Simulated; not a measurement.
**V_Li (site 1) in Li5SbO5 (C2/m), charge 0**

One charge state (0) of a vacancy in Li5SbO5 (C2/m), run in a cell of 88 host atoms with 1 Li taken out.

Calculated with an electronic-structure code; plane-wave PAW DFT, PBEsol and r2SCAN; relaxation and single points of a defect supercell.

## Step 1: The structure

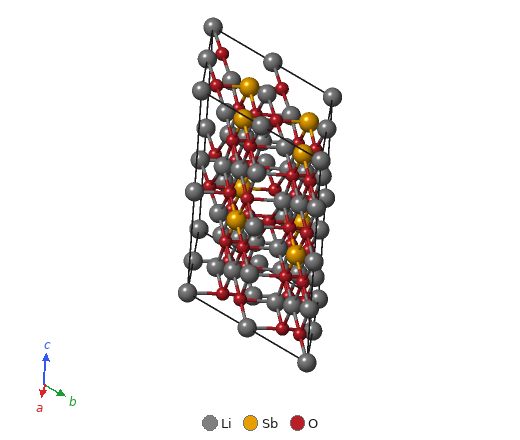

The cell as given, slightly off an axis (lithium grey, antimony orange, oxygen red). Bonds to atoms that aren't drawn are left out. Some periodic images of atoms are drawn too.

The cell holds 87 atoms: 39 Li, 8 Sb and 40 O. Its edges and angles: a = 10.478 Å, b = 10.478 Å, c = 11.601 Å, α = 107.4°, β = 107.4°, γ = 45.2°. It derives from Li5SbO5 (space group C2/m). Nearest the centre at fractional (0.656, 0.656, 0.570): O73 at 2.00 Å, O66 at 2.05 Å, O44 at 2.05 Å, O86 at 2.07 Å, O84 at 2.22 Å, Li25 at 2.62 Å, Li47 at 2.62 Å, Li60 at 2.67 Å.

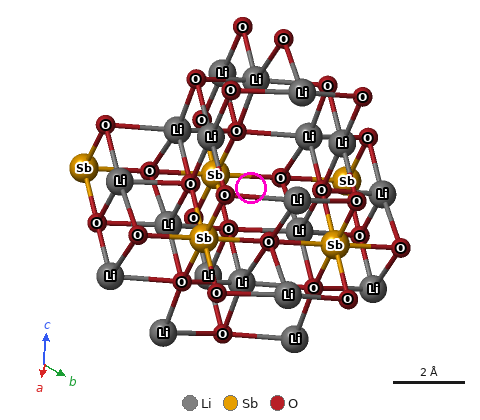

The atoms within 5 Å of the centre. A ring marks the centre wherever it is empty.

As a file:

```xyz
87
Lattice="9.6725 -4.0286 -0.0043 9.6725 4.0286 -0.0043 -3.7619 0.0000 10.9737" Properties=species:S:1:pos:R:3 pbc="T T T"
Li    1.5529    0.0000    3.6041
Li   -0.9405    0.0000    2.7434
Li    5.0423    0.0000    4.7159
Li    2.7493    0.0000    0.7667
Li    6.2387    0.0000    1.8784
Sb    0.0000    0.0000    0.0000
O    -0.1504    0.0000    4.5302
O     4.8363    0.0000   -0.0021
O     6.8633    0.0000    3.7355
O     0.9282    0.0000    1.7471
O     7.9420    0.0000    0.9524
Li   -0.3281    0.0000    9.0909
Li   -2.8214    0.0000    8.2302
Li    3.1614    0.0000   10.2027
Li    0.8683    0.0000    6.2535
Li    4.3578    0.0000    7.3653
Sb   -1.8809    0.0000    5.4868
O    -2.0313    0.0000   10.0170
O     2.9553    0.0000    5.4847
O     4.9824    0.0000    9.2223
O    -0.9527    0.0000    7.2339
O     6.0611    0.0000    6.4392
Li    6.3891    2.0143    3.6020
Li    3.8958    2.0143    2.7413
Li    9.8786    2.0143    4.7137
Li    7.5855    2.0143    0.7645
Li   11.0750    2.0143    1.8763
Sb    4.8363    2.0143   -0.0021
O     4.6858    2.0143    4.5281
O     9.6725    2.0143   -0.0043
O    11.6996    2.0143    3.7333
O     5.7645    2.0143    1.7450
O    12.7783    2.0143    0.9502
Li    4.5082    2.0143    9.0888
Li    2.0149    2.0143    8.2281
Li    7.9977    2.0143   10.2006
Li    5.7046    2.0143    6.2514
Li    9.1941    2.0143    7.3631
Sb    2.9553    2.0143    5.4847
O     2.8049    2.0143   10.0149
O     7.7916    2.0143    5.4826
O     9.8187    2.0143    9.2202
O     3.8836    2.0143    7.2318
O    10.8974    2.0143    6.4371
Li    6.3891   -2.0143    3.6020
Li    3.8958   -2.0143    2.7413
Li    9.8786   -2.0143    4.7137
Li    7.5855   -2.0143    0.7645
Li   11.0750   -2.0143    1.8763
Sb    4.8363   -2.0143   -0.0021
O     4.6858   -2.0143    4.5281
O     9.6725   -2.0143   -0.0043
O    11.6996   -2.0143    3.7333
O     5.7645   -2.0143    1.7450
O    12.7783   -2.0143    0.9502
Li    4.5082   -2.0143    9.0888
Li    2.0149   -2.0143    8.2281
Li    7.9977   -2.0143   10.2006
Li    5.7046   -2.0143    6.2514
Li    9.1941   -2.0143    7.3631
Sb    2.9553   -2.0143    5.4847
O     2.8049   -2.0143   10.0149
O     7.7916   -2.0143    5.4826
O     9.8187   -2.0143    9.2202
O     3.8836   -2.0143    7.2318
O    10.8974   -2.0143    6.4371
Li   11.2254    0.0000    3.5999
Li    8.7321    0.0000    2.7391
Li   14.7149    0.0000    4.7116
Li   12.4218    0.0000    0.7624
Li   15.9112    0.0000    1.8742
Sb    9.6725    0.0000   -0.0043
O     9.5221    0.0000    4.5259
O    14.5088    0.0000   -0.0064
O    16.5359    0.0000    3.7312
O    10.6008    0.0000    1.7428
O    17.6145    0.0000    0.9481
Li    9.3445    0.0000    9.0867
Li    6.8511    0.0000    8.2260
Li   12.8339    0.0000   10.1984
Li   14.0303    0.0000    7.3610
Sb    7.7916    0.0000    5.4826
O     7.6412    0.0000   10.0127
O    12.6279    0.0000    5.4804
O    14.6549    0.0000    9.2180
O     8.7198    0.0000    7.2296
O    15.7336    0.0000    6.4349
```

Screening for the image-charge correction: ε∞ = (3.28, 3.42, 3.24), ε0 = principal values (10.17, 11.71, 14.19), from a response run on this crystal (DFPT, PBEsol) at that run's own cell.

The cell's shortest repeat is 8.1 Å.

Spin is on, and the cell's moment is fixed at 1 μB.

## Step 2: Relaxing the atoms, PBEsol

Each atom starts 0.05 Å or so off its site in a random direction: a symmetric start keeps its symmetry, and would miss off-centre moves and Jahn–Teller distortions. Forces are taken at one point at (¼, ¼, ¼). The electron count is odd, so at least one spin is unpaired; this run locks the moment at 1 μB.

Contents of q0_M1.relax/input.yaml:

```yaml
crystal:
  lattice:
    - [4.83626049, -2.01428815, -0.002135]
    - [4.83626049, 2.01428815, -0.002135]
    - [-1.88092547, 0.0, 5.48682516]
  atoms:
    - { symbol: Li, position: [0.28832333, 0.28832333, 0.65709259] }
    - { symbol: Li, position: [0.0, 0.0, 0.5] }
    - { symbol: Li, position: [0.6885477, 0.6885477, 0.86002782] }
    - { symbol: Li, position: [0.3114523, 0.3114523, 0.13997218] }
    - { symbol: Li, position: [0.71167667, 0.71167667, 0.34290741] }
    - { symbol: Sb, position: [0.0, 0.0, 0.0] }
    - { symbol: O, position: [0.14502679, 0.14502679, 0.82576217] }
    - { symbol: O, position: [0.5, 0.5, 0.0] }
    - { symbol: O, position: [0.84208943, 0.84208943, 0.68146151] }
    - { symbol: O, position: [0.15791057, 0.15791057, 0.31853849] }
    - { symbol: O, position: [0.85497321, 0.85497321, 0.17423783] }
  supercell: [2, 2, 2]
  defects: [{ vacancy: 80 }]
basis:
  ecutwfc: 420
  xc_grid: 2
hamiltonian:
  xc: pbesol
kpoints:
  mp_grid: { grid: [1, 1, 1], shift: [0.25, 0.25, 0.25] }
magnetization:
  spin_polarized: true
  initial_magnetization: 1
  spin_locking: { lock_magnetization: hard }
scf:
  occupations: { method: fixed }
  max_iter: 80
output:
  forces: true
  charged_corrections:
    epsilon: [3.28, 3.42, 3.24]
    static_epsilon: [[14.06, 0.0, 0.71], [0.0, 11.71, 0.0], [0.71, 0.0, 10.3]]
relax:
  f_tol: 0.02
  max_steps: 80
  random_displacement: { amplitude: 0.05, seed: 3416 }
checkpoint:
  write: "../q0_M1.relax.run"
  compress: false
  write_wavefunctions: true
  write_every: 100000
```

Started as:

```sh
$ dft run input.yaml --threads 4 --pin off --max-ram 7536MiB --backend cpu --events-out ev --progress --plain --runs-dir out
```

Numbers of over 12 decimals in the logs are rounded to 6 here.

The program printed:

```text
[... repeated set-up lines and file paths are left out, and long positions are rounded to six places ...]
Engine: dft, aarch64-unknown-linux-gnu
Pseudopotentials: kind: paw
Pseudopotential: Li, paw, valence charge 3, recommended cutoff 420 eV (normal), Li.paw
Pseudopotential: Sb, paw, valence charge 15, recommended cutoff 420 eV (normal), Sb.paw
Pseudopotential: O, paw, valence charge 6, recommended cutoff 420 eV (normal), O.paw
Functional definition: PBEsol
  exchange = pbesol_x
  correlation = pbesol_c
Crystal: 87 atoms, lattice volume = 855.080 Å³
Basis set: ecut = 420 eV, 16739 PW (Γ), exchange–correlation on 144×144×160 points (8 copies of the dense FFT grid, shifted against one another)
Bands: 326, of which v1, the nominal top of the filled ones, is band 239 counted from 1 (238 counted from 0)
Symmetry: 1 space group operations
k-points: 1
Non-local potential: Li, projectors of the file, l = 0: 3, l = 1: 2, l = 2: 1
Non-local potential: Sb, projectors of the file, l = 0: 2, l = 1: 2, l = 2: 2, l = 3: 2
Non-local potential: O, projectors of the file, l = 0: 2, l = 1: 2, l = 2: 1
PAW form: soft (Blöchl's): semilocal exchange-correlation on the pseudo side does not see the compensation charge
PAW frozen core: Sb, regenerated for the run's functional, and the local potential with it (the file was generated under x = pbe(κ = 0.804, μ = 0.219515), c = pbe(β = 0.066725))
PAW frozen core: O, regenerated for the run's functional, and the local potential with it (the file was generated under x = pbe(κ = 0.804, μ = 0.219515), c = pbe(β = 0.066725))
PAW one-centre angular grid: Li, 110 points (default); XC on 64 Gauss nodes
PAW one-centre angular grid: Sb, 590 points (default); XC on 64 Gauss nodes
PAW one-centre angular grid: O, 110 points (default); XC on 64 Gauss nodes
Initial density: superposition of atomic densities (chi_scale 0.1, normalization cell, long waves kept (reshape's long-wave potential 0.23 eV rms))
Starting moments: Σ|m| = 1 μB on 87 of 87 sites
Initial wavefunctions: pseudopotential atomic-orbital guess
Functional: x = pbesol(κ = 0.804, μ = 0.123457), c = pbesol(β = 0.046)
SCF iter   1: F=—  HF=-81694.169931 eV  |F-HF|=—  |Δ(HF+E_count)|=         —  Δρ=4.31e-2 (↑3.79e-2 ↓4.31e-2)  dr2=6.42e1  dr2_m=6.39e-1  M=1.000 μB ∫|m|=1.046 μB  β_m=0.30  ethr=3.10e-3  ⟨swp⟩=4.0  Hψ=2094  notcnv=0  defer=168
preconditioner: auto → Resta (q_TF=auto, 2.475 Å⁻¹)  ε∞=3.1  [insulator: Δε(μ)=0.327 eV  Ē_g=15.572 eV  n_scr=210 (ndim 8)  ℏωp=22.7 eV  f_vac=0.000  ε∞_Penn≈3.1]
spin=Collinear: Resta preconditioning applied to the charge; magnetization (m = ρ↑ − ρ↓) channel mixes plain (no charge-response kernel on spin).
SCF iter   2: F=—  HF=-81682.744425 eV  |F-HF|=—  |Δ(HF+E_count)|=    1.14e1  Δρ=2.90e-2 (↑2.52e-2 ↓2.90e-2)  dr2=2.40e1  dr2_m=3.29e-1  M=1.000 μB ∫|m|=1.059 μB  β_m=0.43  ethr=3.10e-3  ⟨swp⟩=2.0  Hψ=856  notcnv=0  defer=166
SCF iter   3: F=—  HF=-81678.492914 eV  |F-HF|=—  |Δ(HF+E_count)|=    4.25e0  Δρ=2.34e-2 (↑1.48e-2 ↓2.34e-2)  dr2=1.30e1  dr2_m=3.89e-1  M=1.000 μB ∫|m|=1.106 μB  β_m=0.44  ethr=3.10e-3  ⟨swp⟩=2.5  Hψ=918  notcnv=0  defer=167
SCF iter   4: F=—  HF=-81676.142872 eV  |F-HF|=—  |Δ(HF+E_count)|=    2.35e0  Δρ=7.55e-3 (↑5.01e-3 ↓7.55e-3)  dr2=1.36e0  dr2_m=6.74e-2  M=1.000 μB ∫|m|=1.105 μB  β_m=0.52  ethr=2.72e-3  ⟨swp⟩=2.0  Hψ=757  notcnv=0  defer=168
SCF iter   5: F=—  HF=-81676.156092 eV  |F-HF|=—  |Δ(HF+E_count)|=   1.32e-2  Δρ=9.76e-3 (↑3.77e-3 ↓9.76e-3)  dr2=1.68e0  dr2_m=1.24e-1  M=1.000 μB ∫|m|=1.133 μB  β_m=0.45  ethr=2.86e-4  ⟨swp⟩=2.0  Hψ=874  notcnv=0  defer=171
SCF iter   6: F=—  HF=-81676.052910 eV  |F-HF|=—  |Δ(HF+E_count)|=   1.03e-1  Δρ=5.44e-3 (↑1.61e-3 ↓5.44e-3)  dr2=4.93e-1  dr2_m=4.99e-2  M=1.000 μB ∫|m|=1.132 μB  β_m=0.48  ethr=2.86e-4  ⟨swp⟩=2.0  Hψ=740  notcnv=0  defer=170
SCF iter   7: F=—  HF=-81676.094404 eV  |F-HF|=—  |Δ(HF+E_count)|=   4.15e-2  Δρ=6.40e-3 (↑1.27e-3 ↓6.40e-3)  dr2=6.58e-1  dr2_m=6.60e-2  M=1.000 μB ∫|m|=1.131 μB  β_m=0.36  ethr=1.03e-4  ⟨swp⟩=2.0  Hψ=680  notcnv=0  defer=171
SCF iter   8: F=—  HF=-81676.070052 eV  |F-HF|=—  |Δ(HF+E_count)|=   2.44e-2  Δρ=1.98e-3 (↑7.05e-4 ↓1.98e-3)  dr2=7.14e-2  dr2_m=6.25e-3  M=1.000 μB ∫|m|=1.127 μB  β_m=0.42  ethr=1.03e-4  ⟨swp⟩=2.0  Hψ=503  notcnv=0  defer=171
SCF iter   9: F=—  HF=-81676.076619 eV  |F-HF|=—  |Δ(HF+E_count)|=   6.57e-3  Δρ=6.56e-4 (↑3.76e-4 ↓6.56e-4)  dr2=9.82e-3  dr2_m=4.71e-4  M=1.000 μB ∫|m|=1.130 μB  β_m=0.45  ethr=1.50e-5  ⟨swp⟩=2.0  Hψ=681  notcnv=0  defer=171
SCF iter  10: F=—  HF=-81676.080414 eV  |F-HF|=—  |Δ(HF+E_count)|=   3.79e-3  Δρ=3.96e-4 (↑2.05e-4 ↓3.96e-4)  dr2=3.04e-3  dr2_m=1.96e-4  M=1.000 μB ∫|m|=1.132 μB  β_m=0.46  ethr=2.06e-6  ⟨swp⟩=2.0  Hψ=863  notcnv=0  defer=171
SCF iter  11: F=—  HF=-81676.081999 eV  |F-HF|=—  |Δ(HF+E_count)|=   1.59e-3  Δρ=1.87e-4 (↑1.26e-4 ↓1.87e-4)  dr2=8.21e-4  dr2_m=3.61e-5  M=1.000 μB ∫|m|=1.133 μB  β_m=0.48  ethr=6.37e-7  ⟨swp⟩=2.0  Hψ=765  notcnv=0  defer=171
SCF iter  12: F=—  HF=-81676.082727 eV  |F-HF|=—  |Δ(HF+E_count)|=   7.28e-4  Δρ=1.68e-4 (↑6.63e-5 ↓1.68e-4)  dr2=4.64e-4  dr2_m=4.20e-5  M=1.000 μB ∫|m|=1.133 μB  β_m=0.42  ethr=1.72e-7  ⟨swp⟩=2.0  Hψ=795  notcnv=0  defer=171
SCF iter  13: F=—  HF=-81676.082810 eV  |F-HF|=—  |Δ(HF+E_count)|=   8.24e-5  Δρ=5.32e-5 (↑3.52e-5 ↓5.32e-5)  dr2=4.65e-5  dr2_m=3.21e-6  M=1.000 μB ∫|m|=1.133 μB  β_m=0.52  ethr=9.73e-8  ⟨swp⟩=2.0  Hψ=748  notcnv=0  defer=171
SCF iter  14: F=—  HF=-81676.082847 eV  |F-HF|=—  |Δ(HF+E_count)|=   3.70e-5  Δρ=2.62e-5 (↑1.69e-5 ↓2.62e-5)  dr2=1.31e-5  dr2_m=7.30e-7  M=1.000 μB ∫|m|=1.133 μB  β_m=0.48  ethr=9.76e-9  ⟨swp⟩=2.0  Hψ=751  notcnv=0  defer=171
SCF iter  15: F=—  HF=-81676.082852 eV  |F-HF|=—  |Δ(HF+E_count)|=   4.82e-6  Δρ=2.12e-5 (↑9.28e-6 ↓2.12e-5)  dr2=7.75e-6  dr2_m=6.14e-7  M=1.000 μB ∫|m|=1.133 μB  β_m=0.43  ethr=2.10e-9  ⟨swp⟩=3.0  Hψ=1443  notcnv=0
SCF iter  16: F=—  HF=-81676.082854 eV  |F-HF|=—  |Δ(HF+E_count)|=   2.26e-6  Δρ=1.54e-5 (↑3.70e-6 ↓1.54e-5)  dr2=3.29e-6  dr2_m=4.15e-7  M=1.000 μB ∫|m|=1.133 μB  β_m=0.39  ethr=1.62e-9  ⟨swp⟩=3.0  Hψ=1309  notcnv=0
SCF iter  17: F=-81676.082854 eV  HF=-81676.082854 eV  |F-HF|=1.97e-7  |Δ(HF+E_count)|=   1.62e-7  Δρ=3.31e-6 (↑2.58e-6 ↓3.31e-6)  dr2=2.03e-7  dr2_m=1.52e-8  M=1.000 μB ∫|m|=1.132 μB  ethr=6.89e-10  ⟨swp⟩=2.0  Hψ=974  notcnv=0
SCF 1 converged in 17 iterations: F = -81676.082854 eV  dr2 = 2.03e-7
  greatest PAW one-centre occupation: 1.000 electrons in one spin orbital (limit 2), on the Li atom at site 57 (counted from 0), in its partial waves of l = 0
[...]
relax step  17: F+E_penalty+E_count = -81677.65719266 eV  Δ(F+E_penalty+E_count) = -1.784e-8 eV  max|allowed force component| = 5.239e-2 eV/Å  Δτ_max = 0.0000 Å  (11 SCF iters, accepted)
relax step  18: F+E_penalty+E_count = -81677.65710151 eV  Δ(F+E_penalty+E_count) = +9.115e-5 eV  max|allowed force component| = 3.199e-2 eV/Å  Δτ_max = 0.0231 Å  (10 SCF iters, dr2 threshold 2.74e-6 eV, rejected (line search))
SCF iter   1: F=—  HF=-81677.659737 eV  |F-HF|=—  |Δ(HF+E_count)|=         —  Δρ=7.48e-4 (↑4.83e-4 ↓7.48e-4)  dr2=8.65e-3  dr2_m=6.19e-4  M=1.000 μB ∫|m|=1.138 μB  β_m=0.30  ethr=2.84e-5  ⟨swp⟩=4.0  Hψ=1113  notcnv=0  defer=170
SCF iter   2: F=—  HF=-81677.659756 eV  |F-HF|=—  |Δ(HF+E_count)|=   1.91e-5  Δρ=9.25e-4 (↑3.60e-4 ↓9.25e-4)  dr2=1.31e-2  dr2_m=1.18e-3  M=1.000 μB ∫|m|=1.137 μB  β_m=0.30  ethr=1.81e-6  ⟨swp⟩=1.5  Hψ=669  notcnv=0  defer=170
SCF iter   3: F=—  HF=-81677.659255 eV  |F-HF|=—  |Δ(HF+E_count)|=   5.01e-4  Δρ=5.00e-4 (↑2.90e-4 ↓5.00e-4)  dr2=3.93e-3  dr2_m=3.16e-4  M=1.000 μB ∫|m|=1.138 μB  β_m=0.26  ethr=1.81e-6  ⟨swp⟩=2.0  Hψ=514  notcnv=0  defer=168
SCF iter   4: F=—  HF=-81677.659048 eV  |F-HF|=—  |Δ(HF+E_count)|=   2.07e-4  Δρ=2.21e-4 (↑1.63e-4 ↓2.21e-4)  dr2=8.73e-4  dr2_m=4.22e-5  M=1.000 μB ∫|m|=1.137 μB  β_m=0.30  ethr=8.23e-7  ⟨swp⟩=1.0  Hψ=486  notcnv=0  defer=166
SCF iter   5: F=—  HF=-81677.658979 eV  |F-HF|=—  |Δ(HF+E_count)|=   6.89e-5  Δρ=4.92e-5 (↑3.53e-5 ↓4.92e-5)  dr2=6.43e-5  dr2_m=1.53e-6  M=1.000 μB ∫|m|=1.137 μB  β_m=0.29  ethr=1.83e-7  ⟨swp⟩=2.0  Hψ=659  notcnv=0  defer=166
SCF iter   6: F=—  HF=-81677.658340 eV  |F-HF|=—  |Δ(HF+E_count)|=   6.39e-4  Δρ=2.75e-5 (↑2.51e-5 ↓2.75e-5)  dr2=1.20e-5  dr2_m=3.71e-7  M=1.000 μB ∫|m|=1.137 μB  β_m=0.48  ethr=1.35e-8  ⟨swp⟩=2.0  Hψ=681  notcnv=0  defer=166
SCF iter   7: F=—  HF=-81677.658345 eV  |F-HF|=—  |Δ(HF+E_count)|=   5.17e-6  Δρ=1.16e-5 (↑1.02e-5 ↓1.16e-5)  dr2=2.64e-6  dr2_m=3.43e-8  M=1.000 μB ∫|m|=1.137 μB  β_m=0.47  ethr=2.52e-9  ⟨swp⟩=2.0  Hψ=879  notcnv=0  defer=166
SCF iter   8: F=—  HF=-81677.658346 eV  |F-HF|=—  |Δ(HF+E_count)|=   1.03e-6  Δρ=4.33e-6 (↑3.30e-6 ↓4.33e-6)  dr2=3.62e-7  dr2_m=1.54e-8  M=1.000 μB ∫|m|=1.137 μB  β_m=0.56  ethr=5.53e-10  ⟨swp⟩=2.0  Hψ=754  notcnv=0  defer=166
iter 9 did not close the SCF: its close was put off for a magnetic moment that had not settled (scf_convergence_deferred on its scf_iter line)
SCF iter   9: F=-81677.658346 eV  HF=-81677.658346 eV  |F-HF|=1.72e-8  |Δ(HF+E_count)|=   2.59e-7  Δρ=2.07e-6 (↑1.49e-6 ↓2.07e-6)  dr2=9.29e-8  dr2_m=2.84e-9  M=1.000 μB ∫|m|=1.137 μB  β_m=0.57  ethr=2.10e-11  ⟨swp⟩=3.0  Hψ=1456  notcnv=0
iter 10 did not close the SCF: its close was put off for a magnetic moment that had not settled (scf_convergence_deferred on its scf_iter line)
SCF iter  10: F=-81677.658346 eV  HF=-81677.658346 eV  |F-HF|=3.16e-9  |Δ(HF+E_count)|=   5.10e-8  Δρ=1.16e-6 (↑8.43e-7 ↓1.16e-6)  dr2=3.32e-8  dr2_m=7.20e-10  M=1.000 μB ∫|m|=1.137 μB  β_m=0.51  ethr=1.95e-11  ⟨swp⟩=1.5  Hψ=1448  notcnv=0
SCF iter  11: F=-81677.658346 eV  HF=-81677.658346 eV  |F-HF|=3.14e-9  |Δ(HF+E_count)|=   1.18e-8  Δρ=4.48e-7 (↑3.20e-7 ↓4.48e-7)  dr2=4.29e-9  dr2_m=1.56e-10  M=1.000 μB ∫|m|=1.137 μB  ethr=6.96e-12  ⟨swp⟩=1.0  Hψ=1417  notcnv=0
SCF 19 converged in 11 iterations: F = -81677.658346 eV  dr2 = 4.29e-9
relax step  19: F+E_penalty+E_count = -81677.65834607 eV  Δ(F+E_penalty+E_count) = -1.153e-3 eV  max|allowed force component| = 8.516e-3 eV/Å  Δτ_max = 0.0116 Å  (11 SCF iters, accepted)
NSCF: frozen V_eff on 1 k-points
the band table was solved once a step of the walk had ended and its energy, with any forces and stress, was formed, with the checks that follow a solve (3020 applications of the Hamiltonian). They found nothing against the state; [...]
SCF converged after 11 iterations
Stability checked in part: among states of this total moment the steps that led to this state did not find it unstable. No probe was made; neither looks for a lower state of another moment (fixed_total_moment; see scf.lower_state_search)
Magnetization: 1.0000 μB (239.0000 up, 238.0000 down)
Absolute magnetization: 1.1378 μB (∫|ρ↑−ρ↓|, with the PAW one-centre terms)
Spin contamination: 0.0011 ħ² per cell (⟨S²⟩ above its minimum at these occupations)
Per-site moments (μB) at R_I (Å): [(-7.211070542577986e-5, 0.796066), (2.5461896242834612e-5, 0.796248), (0.000263325, 0.825111), [... 84 left out ...]
Free energy (F): -81677.658346 eV
Harris-Foulkes:  -81677.658346 eV  (|F-HF|=3.14e-9)
Internal energy: -81677.658346 eV  (E = F + TS)
E sigma→0 (E₀):  -81677.658346 eV
Fermi energy:    4.795925 (↑ 4.781009, ↓ 4.795925) eV
--- Per-component energies (eV) ---
  E_band       = -5060.132157
  E_kinetic    = 9603.086253
  E_local      = -36244.232159  (includes V_loc(G=0)·N_el)
  E_nonlocal   = 3635.626409
  E_hartree    = 14509.805485
  E_xc         = -4466.405300
  E_vxc        = -5103.914865  (∫ρ·V_xc dr)
  E_paw        = -42937.336745  (= ΣΔE_a)
  E_vpaw       = -5970.406030  (= ΣTr[D̂ρ^β])
  E_aug_tail   = 0.098283  (compensation charges beyond the density's cutoff)
  E_ewald      = -25782.366944
  E_core_change = 4.066372  (= ΣΔE_core)
  E_smearing   = -0.000000  (= −TS)
  E_closure    = 0.000000  (closes the sum)
  Σ components = -81677.658346   (vs F -81677.658346, Δ=0.00e0)
--- Forces (eV/Å), atoms counted from 1 ---
  atom   1  Li    -0.00045392     0.00093782     0.00090963
  atom   2  Li    -0.00123262     0.00082868     0.00072113
  [... 22 atoms left out ...]
  atom  25  Li     0.00029925     0.00087249    -0.00001569
  [... 12 atoms left out ...]
  atom  38  Li     0.00072458     0.00193313     0.00067621
  [... 5 atoms left out ...]
  atom  44  O      0.00041476    -0.00075944    -0.00078117
  [... 2 atoms left out ...]
  atom  47  Li    -0.00002821    -0.00068835     0.00240056
  [... 12 atoms left out ...]
  atom  60  Li     0.00011035    -0.00147551    -0.00013442
  [... 5 atoms left out ...]
  atom  66  O      0.00181299    -0.00078079    -0.00291333
  atom  67  Li    -0.00016174     0.00039927     0.00202499
  [... 5 atoms left out ...]
  atom  73  O      0.00119848    -0.00107414    -0.00163084
  [... 10 atoms left out ...]
  atom  84  O     -0.00016994     0.00185457    -0.00183996
  [... 1 atom left out ...]
  atom  86  O     -0.00251873     0.00191838    -0.00445208
  [... 1 atom left out ...]
  max |Σ_I F_I| component: 3.46e-5 eV/Å
--- Band table (eV) ---
  k-point 0 ↑: bands = ["-37.5430", "-37.5403", "-37.4928", "-37.4721", [... 318 left out ...] "17.1019", "17.1415", "17.2671", "17.3762"]
  k-point 0 ↓: bands = ["-37.5434", "-37.5408", "-37.4929", "-37.4722", [... 318 left out ...] "17.1081", "17.1513", "17.2745", "17.3830"]
--- Relaxed structure (19 steps of the walk, 17 accepted, 0 SCFs on fresh bases) ---
  F+E_penalty+E_count = -81677.65834607 eV   max|allowed force component| = 8.516e-3 eV/Å
  atoms:
    - { symbol: Li, position: [0.145988, 0.144231, 0.331284] }
    - { symbol: Li, position: [0.007283, -0.004265, 0.250152] }
    [... 22 atoms left out ...]
    - { symbol: Li, position: [0.353689, 0.839310, 0.435502] }
    [... 12 atoms left out ...]
    - { symbol: Li, position: [0.368426, 0.843755, 0.667502] }
    [... 5 atoms left out ...]
    - { symbol: O, position: [0.409345, 0.948725, 0.588235] }
    [... 2 atoms left out ...]
    - { symbol: Li, position: [0.837210, 0.352936, 0.433296] }
    [... 12 atoms left out ...]
    - { symbol: Li, position: [0.853934, 0.365990, 0.672807] }
    [... 5 atoms left out ...]
    - { symbol: O, position: [0.948613, 0.409757, 0.587735] }
    - { symbol: Li, position: [0.641437, 0.642148, 0.330393] }
    [... 5 atoms left out ...]
    - { symbol: O, position: [0.564061, 0.570809, 0.405409] }
    [... 10 atoms left out ...]
    - { symbol: O, position: [0.761174, 0.760433, 0.504932] }
    [... 1 atom left out ...]
    - { symbol: O, position: [0.585279, 0.563949, 0.664325] }
    [... 1 atom left out ...]
```

Wall time 12 min (4 threads of Arm Neoverse V1, shared host); peak memory 3.2 GiB.

[end of part 1 of 2]

[Logs are printed without paths, hosts, clocks, repeated set-up lines and the standing remarks that a program may print on its own settings, such as how far it seeks lower states.]

[Hosts, paths, dates, database ids (printed as entryN), source tags and the programs' standing remarks are cut or masked in the printed files.]

[A defect's name tells the site on which it was built; relaxed atoms can leave that site.]

[For some hosts the program warned that the k-mesh of the response run may be too coarse for force constants and the static dielectric constant; such warnings are not shown here.]
